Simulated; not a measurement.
# NiPbO₃: magnetic order against temperature

NiPbO₃, trigonal, space group R3c (No. 161), with a = 5.392 Å and c = 14.017 Å. Classical Heisenberg spins (432 of them), simulated by Monte Carlo with exchange couplings computed with PBEsol with a Hubbard term (U − J = 6.0 eV on Ni, a chosen value on which the result depends).

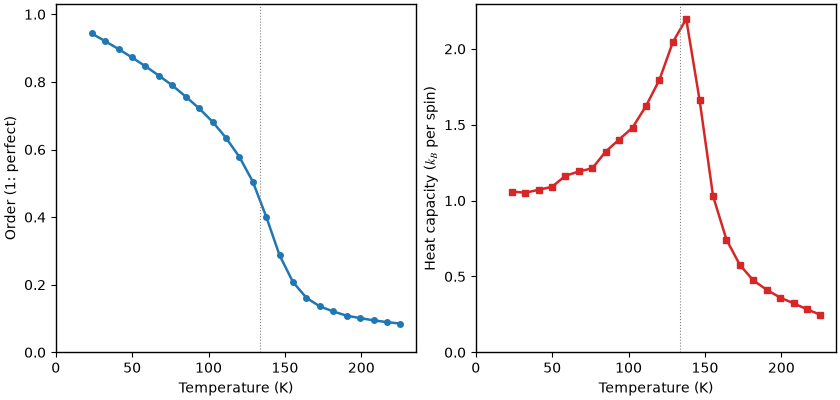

The heat capacity peaks near 133 K, where the antiferromagnetic order breaks down; the grid of temperatures makes this uncertain by some 9 K. Mean-field theory with the same couplings puts the transition at 196 K, about 50 % higher, because it leaves out the fluctuations of neighbouring spins. Couplings and temperature belong to the order that was computed; the real material may order differently. Above the peak a little order remains because the simulated piece of crystal is finite, and the scatter of the points is statistical. Towards low temperature the heat capacity tends to one k_B per spin, not to zero: the spins are classical vectors.

Whether NiPbO₃ takes this structure at room conditions isn't tested here.

Measured cost: 9.3 min on 4 threads of Arm Neoverse V2, shared host (SCF, exchange couplings and bands, from a saved state, PBEsol+U, spin-polarised, NiPbO3, 10 atoms, k-mesh 6×6×6, cutoff 420 eV). The earlier runs whose files it reads are not counted.
